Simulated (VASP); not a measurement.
# Electronic density of states of HfC

HfC, cubic, space group Fm3̄m (No. 225); a = 4.629 Å. Calculated in VASP with the r²SCAN+rVV10 functional (15 × 15 × 15 k-points). The cell was relaxed with r²SCAN+rVV10. Zero is the Fermi level.

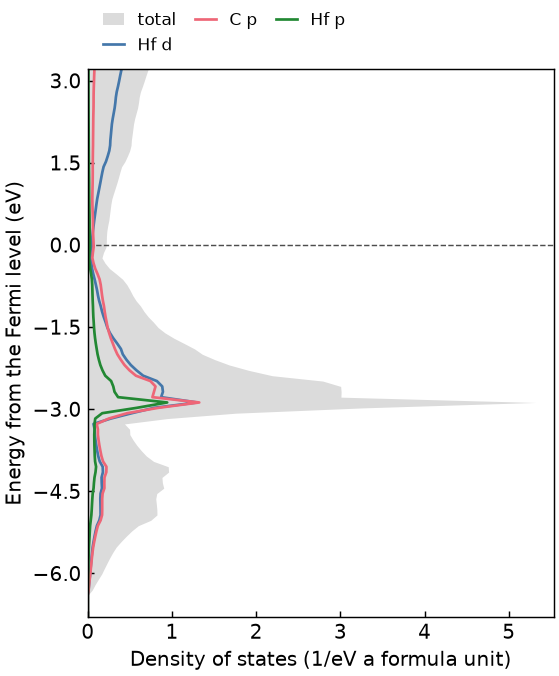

At the Fermi level there are 0.22 states per eV and formula unit. Free of electron–phonon enhancement, the electronic heat capacity that goes with it has γ = 0.52 mJ/(mol K²). From about −6.3 eV up to zero the filled states follow one another without a break and hold 6 electrons a formula unit. The run's other 8 electrons a formula unit lie deeper. The curves by orbital count only what lies inside spheres round the atoms. No spin–orbit coupling is included, which for Hf changes the states noticeably.

Run time: 96 s on 2 MPI ranks of Intel Xeon Platinum 8488C (Sapphire Rapids), shared host (VASP, SCF and DOS, r2SCAN+rVV10, HfC, 2 atoms, k-mesh 15×15×15, cutoff 520 eV).
